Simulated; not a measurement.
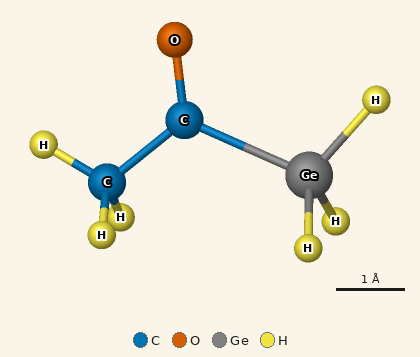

**Figure 1.** The starting structure (ball-and-stick view, seen at a tilt). Sticks mark near contacts.

# Run report: C2H6GeO, molecular dynamics

System: C2H6GeO.
Method: UKS PBE-d3bj/def2-SVP.

The geometry comes from this level: PBE0-D4/def2-TZVP.

Input:
```yaml
crystal:
  periodic: [false, false, false]
  atoms:
    - {symbol: C, position_ang: [-0.388972, 1.096646, -0.938672]}
    - {symbol: C, position_ang: [-0.253224, -0.369555, -0.642059]}
    - {symbol: O, position_ang: [-0.570799, -1.222927, -1.427607]}
    - {symbol: Ge, position_ang: [0.494876, -0.895453, 1.158153]}
    - {symbol: H, position_ang: [0.589353, 1.580213, -0.856852]}
    - {symbol: H, position_ang: [-1.034619, 1.564214, -0.188798]}
    - {symbol: H, position_ang: [-0.801339, 1.249780, -1.936635]}
    - {symbol: H, position_ang: [0.557154, -2.424010, 1.226800]}
    - {symbol: H, position_ang: [-0.408221, -0.341145, 2.274720]}
    - {symbol: H, position_ang: [1.898792, -0.289064, 1.333848]}
basis:
  gaussian: {orbitals: def2-SVP}
magnetization: {spin_polarized: true, initial_magnetization: 0}
hamiltonian: {xc: {name: PBE}, dispersion: d3bj}
md: {timestep: 0.5 fs, n_steps: 30, ensemble: nvt_langevin, temperature: 700, initial_velocities: maxwell_boltzmann, friction: 0.01, seed: 246}
```

Machine: 4 threads of Arm Neoverse V2, 23 GiB of memory available, shared host.

Launch command:
```bash
dft run in.yaml --threads 4 --pin off --events-out ev --progress --plain --max-ram 10444MiB
```

Output:
```
Functional definition: PBE
  name "PBE"
  cite "Perdew, Burke & Ernzerhof, Phys. Rev. Lett. 77, 3865 (1996) doi:10.1103/PhysRevLett.77.3865"
  parent pbe
  parameter kappa = 0.804
  parameter beta = 0.06672455060314922
  exchange = pbe_x(kappa = kappa, mu = beta*pi^2/3)
  correlation = pbe_c(beta = beta)
1158 factors; their error is unknown
mean field evaluation 1: about -60705.0715 eV, gradient 4.2e1 eV
mean field evaluation 2: about -60681.9194 eV, gradient 8.2e1 eV
mean field evaluation 4: about -60712.3005 eV, gradient 6.4e0 eV
mean field evaluation 8: about -60712.4953 eV, gradient 1.4e-1 eV
mean field evaluation 16: about -60712.4344 eV, gradient 1.0e-4 eV
mean field -60712.43436195 eV, -2231.1408104355 hartree, gradient 1.8e-5 eV, S^2 0.000000; 0 other end points of the search recorded, 0 dependent functions left out
the calculation of the forces begins
reference -60712.43439664 eV, -2231.1408117104 hartree; 29, 29 occupied and 75, 75 virtual orbitals, 1158 factors
md step     0: t =     0.00 fs  T =   630.0 K  F+E_penalty+E_count = -60712.61926197 eV  E_kin = 0.814338 eV  (31 SCF iters)
these checks for a lower state are left out or cut short: starts, cluster_reference, orbital_swaps, neighbouring_geometries, increment
1158 factors; their error is unknown
mean field -60712.43318630 eV, -2231.1407672313 hartree, gradient 1.7e-5 eV, S^2 0.000000; 0 other end points of the search recorded, 0 dependent functions left out
the calculation of the forces begins
reference -60712.43322090 eV, -2231.1407685030 hartree; 29, 29 occupied and 75, 75 virtual orbitals, 1158 factors
md step     1: t =     0.50 fs  T =   614.1 K  F+E_penalty+E_count = -60712.61799397 eV  E_kin = 0.793825 eV  (34 SCF iters)
[... from here on the SCF iterations and repeated set-up lines of each step are left out, up to the last step ...]
md step     2: t =     1.00 fs  T =   578.1 K  F+E_penalty+E_count = -60712.58586054 eV  E_kin = 0.747275 eV  (33 SCF iters)
md step     3: t =     1.50 fs  T =   560.7 K  F+E_penalty+E_count = -60712.52755149 eV  E_kin = 0.724728 eV  (33 SCF iters)
md step     4: t =     2.00 fs  T =   484.0 K  F+E_penalty+E_count = -60712.45666162 eV  E_kin = 0.625640 eV  (33 SCF iters)
md step     5: t =     2.50 fs  T =   415.9 K  F+E_penalty+E_count = -60712.38872968 eV  E_kin = 0.537622 eV  (33 SCF iters)
md step     6: t =     3.00 fs  T =   404.4 K  F+E_penalty+E_count = -60712.33207742 eV  E_kin = 0.522758 eV  (33 SCF iters)
md step     7: t =     3.50 fs  T =   360.7 K  F+E_penalty+E_count = -60712.29157883 eV  E_kin = 0.466221 eV  (34 SCF iters)
md step     8: t =     4.00 fs  T =   346.8 K  F+E_penalty+E_count = -60712.26942681 eV  E_kin = 0.448240 eV  (33 SCF iters)
md step     9: t =     4.50 fs  T =   341.1 K  F+E_penalty+E_count = -60712.26306759 eV  E_kin = 0.440903 eV  (33 SCF iters)
md step    10: t =     5.00 fs  T =   338.0 K  F+E_penalty+E_count = -60712.26511088 eV  E_kin = 0.436955 eV  (34 SCF iters)
md step    11: t =     5.50 fs  T =   357.0 K  F+E_penalty+E_count = -60712.27108628 eV  E_kin = 0.461469 eV  (34 SCF iters)
md step    12: t =     6.00 fs  T =   383.4 K  F+E_penalty+E_count = -60712.27561461 eV  E_kin = 0.495611 eV  (34 SCF iters)
md step    13: t =     6.50 fs  T =   391.2 K  F+E_penalty+E_count = -60712.26911184 eV  E_kin = 0.505725 eV  (34 SCF iters)
md step    14: t =     7.00 fs  T =   388.7 K  F+E_penalty+E_count = -60712.24304467 eV  E_kin = 0.502410 eV  (34 SCF iters)
md step    15: t =     7.50 fs  T =   362.4 K  F+E_penalty+E_count = -60712.19704605 eV  E_kin = 0.468497 eV  (34 SCF iters)
md step    16: t =     8.00 fs  T =   353.7 K  F+E_penalty+E_count = -60712.14709656 eV  E_kin = 0.457221 eV  (33 SCF iters)
md step    17: t =     8.50 fs  T =   318.0 K  F+E_penalty+E_count = -60712.10855028 eV  E_kin = 0.411065 eV  (32 SCF iters)
md step    18: t =     9.00 fs  T =   307.6 K  F+E_penalty+E_count = -60712.09367645 eV  E_kin = 0.397555 eV  (32 SCF iters)
md step    19: t =     9.50 fs  T =   323.4 K  F+E_penalty+E_count = -60712.10998930 eV  E_kin = 0.417980 eV  (33 SCF iters)
md step    20: t =    10.00 fs  T =   361.7 K  F+E_penalty+E_count = -60712.14770618 eV  E_kin = 0.467502 eV  (33 SCF iters)
md step    21: t =    10.50 fs  T =   393.5 K  F+E_penalty+E_count = -60712.18792259 eV  E_kin = 0.508696 eV  (33 SCF iters)
md step    22: t =    11.00 fs  T =   467.3 K  F+E_penalty+E_count = -60712.21814238 eV  E_kin = 0.604010 eV  (34 SCF iters)
md step    23: t =    11.50 fs  T =   478.4 K  F+E_penalty+E_count = -60712.23427197 eV  E_kin = 0.618430 eV  (34 SCF iters)
md step    24: t =    12.00 fs  T =   436.8 K  F+E_penalty+E_count = -60712.23755275 eV  E_kin = 0.564568 eV  (34 SCF iters)
md step    25: t =    12.50 fs  T =   443.8 K  F+E_penalty+E_count = -60712.23223770 eV  E_kin = 0.573593 eV  (33 SCF iters)
md step    26: t =    13.00 fs  T =   453.0 K  F+E_penalty+E_count = -60712.22562294 eV  E_kin = 0.585507 eV  (33 SCF iters)
md step    27: t =    13.50 fs  T =   452.2 K  F+E_penalty+E_count = -60712.22621652 eV  E_kin = 0.584565 eV  (32 SCF iters)
md step    28: t =    14.00 fs  T =   484.3 K  F+E_penalty+E_count = -60712.23595161 eV  E_kin = 0.626019 eV  (33 SCF iters)
md step    29: t =    14.50 fs  T =   491.3 K  F+E_penalty+E_count = -60712.25291383 eV  E_kin = 0.635085 eV  (33 SCF iters)
these checks for a lower state are left out or cut short: starts, cluster_reference, orbital_swaps, neighbouring_geometries, increment
1158 factors; their error is unknown
mean field -60712.09122837 eV, -2231.1282005090 hartree, gradient 2.2e-5 eV, S^2 0.000000; 0 other end points of the search recorded, 0 dependent functions left out
the calculation of the forces begins
reference -60712.09126250 eV, -2231.1282017635 hartree; 29, 29 occupied and 75, 75 virtual orbitals, 1158 factors
1158 factors; their error is unknown
mean field evaluation 256: about -60712.1510 eV, gradient 1.2e0 eV
mean field -60712.09122837 eV, -2231.1282005090 hartree, gradient 2.3e-5 eV, S^2 0.000000; 1 other end points of the search recorded, 0 dependent functions left out
the calculation of the forces begins
reference -60712.09126250 eV, -2231.1282017635 hartree; 29, 29 occupied and 75, 75 virtual orbitals, 1158 factors
md step    30: t =    15.00 fs  T =   495.7 K  F+E_penalty+E_count = -60712.27542196 eV  E_kin = 0.640732 eV  (32 SCF iters)
```

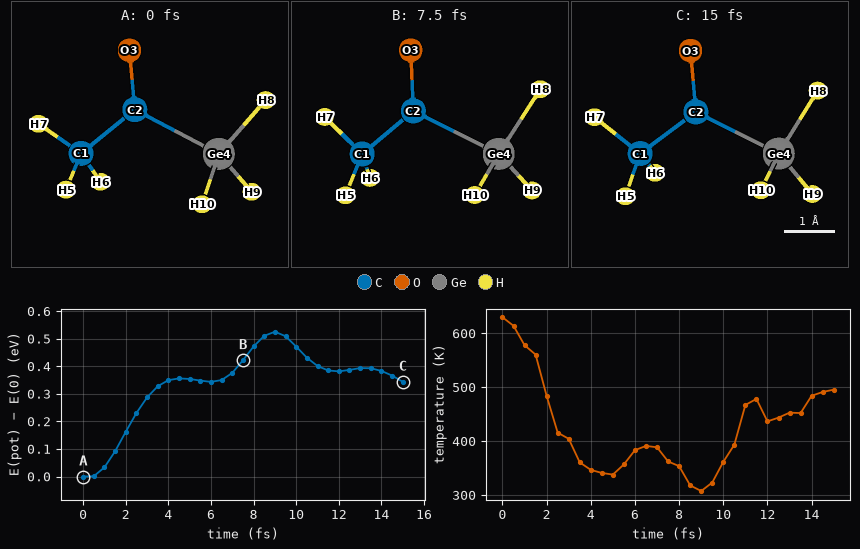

**Figure 2.** Frames of the molecular dynamics (ball-and-stick, seen at a tilt) above the curves, on which the letters mark them. The trajectory kept here has 31 frames over 15 fs. The temperature starts at 630 K, ranges from 308 to 630 K and averages 414 K over the second half. The potential energy ends 0.344 eV above its first value. After an unweighted best fit of the last frame on the first, the root-mean-square displacement is 0.20 Å.

```
Total energy: -60712.27545609 eV, -2231.1349707530 hartree
Atom 0 at    -0.358039     1.170833    -0.960579 Å, force     0.142177    -0.014549    -1.394112 eV/Å
Atom 1 at    -0.132192    -0.322960    -0.625667 Å, force    -1.988983     0.412869    -1.896333 eV/Å
Atom 2 at    -0.504276    -1.173210    -1.450674 Å, force     0.871542     0.763128     1.120681 eV/Å
Atom 3 at     0.465195    -0.872530     1.153436 Å, force     0.585415    -0.309683    -0.013083 eV/Å
Atom 4 at     0.573294     1.772138    -0.743365 Å, force    -0.606086    -0.168564     0.123962 eV/Å
Atom 5 at    -1.263480     1.610947    -0.393946 Å, force     1.052629    -0.514992    -0.634009 eV/Å
Atom 6 at    -0.512663     1.187698    -2.127785 Å, force    -0.078532     0.211903     1.840560 eV/Å
Atom 7 at     0.237692    -2.361963     0.993146 Å, force     0.087586    -0.634547     0.299717 eV/Å
Atom 8 at    -0.422904    -0.316795     2.280093 Å, force     0.114870     0.234539     0.174559 eV/Å
Atom 9 at     1.988250    -0.531725     1.187065 Å, force    -0.180617     0.019896     0.378060 eV/Å
Dipole moment:     0.086510     0.390284     0.305452 e Å
```

Trajectory as extended XYZ (Å, eV, eV/Å), 10 of the 31 frames kept, from step=0 to step=30:
```
10
Properties=species:S:1:pos:R:3:forces:R:3 step=0 time_fs=0.0 energy=-60712.61926 temperature=630.0
C    -0.3890    1.0966   -0.9387    0.0474  -0.1412   0.1134
C    -0.2532   -0.3696   -0.6421    0.2068   0.5572   0.5090
O    -0.5708   -1.2229   -1.4276   -0.3245  -0.9698  -0.8040
Ge    0.4949   -0.8955    1.1582   -0.0083   0.0311  -0.0226
H     0.5894    1.5802   -0.8569    0.4711   0.2719   0.0509
H    -1.0346    1.5642   -0.1888   -0.3027   0.2647   0.3695
H    -0.8013    1.2498   -1.9366   -0.2134   0.0585  -0.5168
H     0.5572   -2.4240    1.2268    0.0155  -0.2297   0.0270
H    -0.4082   -0.3411    2.2747   -0.1243   0.0742   0.2088
H     1.8988   -0.2891    1.3338    0.2326   0.0831   0.0649
10
Properties=species:S:1:pos:R:3:forces:R:3 step=3 time_fs=1.5 energy=-60712.52755 temperature=560.7
C    -0.3801    1.0928   -0.9282   -1.8702   0.9227  -0.7652
C    -0.2381   -0.3687   -0.6537    0.1917   0.9293   1.5958
O    -0.5667   -1.2211   -1.4229   -0.4826  -1.3818  -1.3997
Ge    0.4928   -0.8954    1.1586   -0.3103   0.1659   0.0540
H     0.5823    1.5971   -0.8379    0.5680   0.3491  -0.0223
H    -1.0997    1.6332   -0.2066    0.7876  -0.7650  -0.5384
H    -0.8247    1.2070   -1.9771    0.5664   0.0531   0.8676
H     0.5061   -2.4236    1.1799    0.0732  -0.2934   0.1057
H    -0.4420   -0.3413    2.2900    0.2379  -0.0485  -0.1141
H     1.9100   -0.3078    1.2644    0.2383   0.0687   0.2166
10
Properties=species:S:1:pos:R:3:forces:R:3 step=7 time_fs=3.5 energy=-60712.29158 temperature=360.7
C    -0.3713    1.0892   -0.9171   -2.3960   1.7452  -1.7771
C    -0.2206   -0.3624   -0.6646    0.1506   0.8945   2.5008
O    -0.5592   -1.2204   -1.4174   -0.5645  -1.5268  -1.7776
Ge    0.4898   -0.8952    1.1589   -0.4636  -0.0095   0.0033
H     0.5850    1.6281   -0.8141    0.1980   0.1146  -0.1397
H    -1.1478    1.6884   -0.2576    1.2315  -1.3265  -0.6293
H    -0.8279    1.1475   -2.0086    1.0112   0.2733   1.5600
H     0.4291   -2.4392    1.1218    0.1640  -0.0230   0.1961
H    -0.4803   -0.3394    2.2933    0.5427  -0.1213  -0.3196
H     1.9273   -0.3275    1.1867    0.1261  -0.0205   0.3830
10
Properties=species:S:1:pos:R:3:forces:R:3 step=10 time_fs=5.0 energy=-60712.26511 temperature=338.0
C    -0.3678    1.0925   -0.9124   -1.5383   1.7626  -2.1708
C    -0.2079   -0.3522   -0.6679   -0.1215   0.1086   2.4003
O    -0.5554   -1.2225   -1.4180   -0.3116  -0.8325  -1.3233
Ge    0.4864   -0.8945    1.1592   -0.4175  -0.2672  -0.1208
H     0.5890    1.6594   -0.7971   -0.1815  -0.1907  -0.2382
H    -1.1469    1.7000   -0.3163    0.8028  -1.1431  -0.1154
H    -0.8027    1.1047   -1.9992    0.9233   0.5115   1.2059
H     0.3719   -2.4556    1.0865    0.2443   0.2868   0.2575
H    -0.4946   -0.3366    2.2909    0.6267  -0.1232  -0.3524
H     1.9415   -0.3404    1.1556   -0.0268  -0.1128   0.4573
10
Properties=species:S:1:pos:R:3:forces:R:3 step=13 time_fs=6.5 energy=-60712.26911 temperature=391.2
C    -0.3680    1.1007   -0.9147    0.2373   1.1056  -1.9044
C    -0.1941   -0.3416   -0.6654   -0.5459  -0.7260   1.8699
O    -0.5521   -1.2231   -1.4216    0.0663   0.0701  -0.6073
Ge    0.4828   -0.8926    1.1597   -0.2611  -0.6213  -0.3944
H     0.5883    1.6908   -0.7797   -0.4675  -0.4442  -0.3356
H    -1.1291    1.6871   -0.3780   -0.2691  -0.4188   0.7599
H    -0.7606    1.0744   -1.9644    0.5028   0.6812  -0.0247
H     0.3267   -2.4658    1.0527    0.3086   0.5168   0.3139
H    -0.4929   -0.3432    2.2763    0.5228  -0.0204  -0.1872
H     1.9514   -0.3619    1.1345   -0.0942  -0.1429   0.5098
10
Properties=species:S:1:pos:R:3:forces:R:3 step=17 time_fs=8.5 energy=-60712.10855 temperature=318.0
C    -0.3693    1.1171   -0.9224    2.4168  -0.2625  -0.7855
C    -0.1766   -0.3289   -0.6578   -1.1427  -1.5020   0.9920
O    -0.5471   -1.2218   -1.4276    0.5588   1.1299   0.3057
Ge    0.4782   -0.8878    1.1603    0.0884  -1.1557  -1.0413
H     0.5731    1.7135   -0.7785   -0.2548  -0.3658  -0.2564
H    -1.1077    1.6667   -0.4217   -1.7605   0.6206   1.6508
H    -0.6782    1.0505   -1.9292   -0.3523   0.7323  -2.1966
H     0.2836   -2.4592    1.0091    0.3505   0.5756   0.3749
H    -0.4647   -0.3625    2.2404    0.0438   0.3023   0.4051
H     1.9497   -0.4014    1.1121    0.0519  -0.0747   0.5515
10
Properties=species:S:1:pos:R:3:forces:R:3 step=20 time_fs=10.0 energy=-60712.14771 temperature=361.7
C    -0.3664    1.1286   -0.9296    1.4010  -0.4134  -0.5237
C    -0.1649   -0.3225   -0.6496   -1.5114  -1.6254   0.2187
O    -0.5404   -1.2155   -1.4337    0.8083   1.5256   0.8046
Ge    0.4746   -0.8843    1.1601    0.4043  -1.4525  -1.4566
H     0.5534    1.7169   -0.7810    0.3250   0.0302  -0.0525
H    -1.1295    1.6687   -0.4106   -1.1547   0.1922   1.0222
H    -0.6263    1.0577   -1.9561   -0.4323   0.7150  -1.8528
H     0.2550   -2.4454    0.9856    0.3622   0.4967   0.3950
H    -0.4451   -0.3746    2.2167   -0.3511   0.5582   0.8875
H     1.9490   -0.4329    1.1058    0.1487  -0.0265   0.5577
10
Properties=species:S:1:pos:R:3:forces:R:3 step=23 time_fs=11.5 energy=-60712.23427 temperature=478.4
C    -0.3611    1.1410   -0.9361   -0.4254  -0.2717  -1.2561
C    -0.1526   -0.3199   -0.6399   -1.8454  -1.3350  -0.6698
O    -0.5327   -1.2056   -1.4400    0.9791   1.6352   1.1846
Ge    0.4710   -0.8805    1.1582    0.5494  -1.4642  -1.4044
H     0.5411    1.7260   -0.7780    0.6947   0.3737   0.1634
H    -1.1833    1.6710   -0.3879    0.1663  -0.5568  -0.0258
H    -0.5861    1.0828   -2.0255   -0.1664   0.6691   0.0749
H     0.2407   -2.4260    0.9736    0.3293   0.3114   0.3921
H    -0.4343   -0.3737    2.2159   -0.4619   0.6296   1.0074
H     1.9519   -0.4611    1.1172    0.1805   0.0085   0.5335
10
Properties=species:S:1:pos:R:3:forces:R:3 step=27 time_fs=13.5 energy=-60712.22622 temperature=452.2
C    -0.3573    1.1582   -0.9471   -1.0565  -0.1709  -1.7064
C    -0.1386   -0.3215   -0.6300   -2.0643  -0.4355  -1.5621
O    -0.5176   -1.1889   -1.4468    1.0015   1.3012   1.3097
Ge    0.4674   -0.8757    1.1557    0.5776  -0.9101  -0.7318
H     0.5483    1.7462   -0.7615    0.3204   0.3330   0.2572
H    -1.2513    1.6480   -0.3796    1.1806  -0.8257  -0.7001
H    -0.5467    1.1390   -2.1043   -0.0039   0.4280   1.6751
H     0.2369   -2.3882    0.9764    0.2021  -0.1960   0.3554
H    -0.4259   -0.3418    2.2431   -0.1965   0.4537   0.6372
H     1.9686   -0.5006    1.1480    0.0391   0.0225   0.4657
10
Properties=species:S:1:pos:R:3:forces:R:3 step=30 time_fs=15.0 energy=-60712.27542 temperature=495.7
C    -0.3580    1.1708   -0.9606    0.1422  -0.0145  -1.3941
C    -0.1322   -0.3230   -0.6257   -1.9890   0.4129  -1.8963
O    -0.5043   -1.1732   -1.4507    0.8715   0.7631   1.1207
Ge    0.4652   -0.8725    1.1534    0.5854  -0.3097  -0.0131
H     0.5733    1.7721   -0.7434   -0.6061  -0.1686   0.1240
H    -1.2635    1.6109   -0.3939    1.0526  -0.5150  -0.6340
H    -0.5127    1.1877   -2.1278   -0.0785   0.2119   1.8406
H     0.2377   -2.3620    0.9931    0.0876  -0.6345   0.2997
H    -0.4229   -0.3168    2.2801    0.1149   0.2345   0.1746
H     1.9883   -0.5317    1.1871   -0.1806   0.0199   0.3781
```

Key numbers:

```json
{"quantity": "outcome", "value": "finished"}
{"quantity": "mean temperature over the second half", "value": "414 K"}
{"quantity": "trajectory", "value": "30 steps, 15 fs"}
{"quantity": "ensemble", "value": "nvt_langevin"}
{"quantity": "temperature in the input", "value": "700 K"}
{"quantity": "time step", "value": "0.5 fs"}
{"quantity": "potential energy (last step)", "value": "−60712.2755 eV"}
{"quantity": "mean-field energy (last step)", "value": "−60712.0913 eV"}
{"quantity": "dispersion energy (last step)", "value": "−0.1842 eV"}
{"quantity": "SCF solution under orbital rotations (last step)", "value": "stable"}
{"quantity": "largest force (length of the vector) (last step)", "value": "2.779 eV/Å"}
{"quantity": "dipole moment (last step)", "value": "2.42 D"}
{"quantity": "wall time", "value": "48 s (CPU time 3 min)"}
{"quantity": "peak memory", "value": "0.41 GiB"}
```

Remarks:

So short a trajectory is not equilibrated. The logged temperature at the start can lie below the typed one, since it is counted over all degrees of freedom. The temperature stays far from the 700 K of the thermostat over the second half: the run isn't equilibrated.
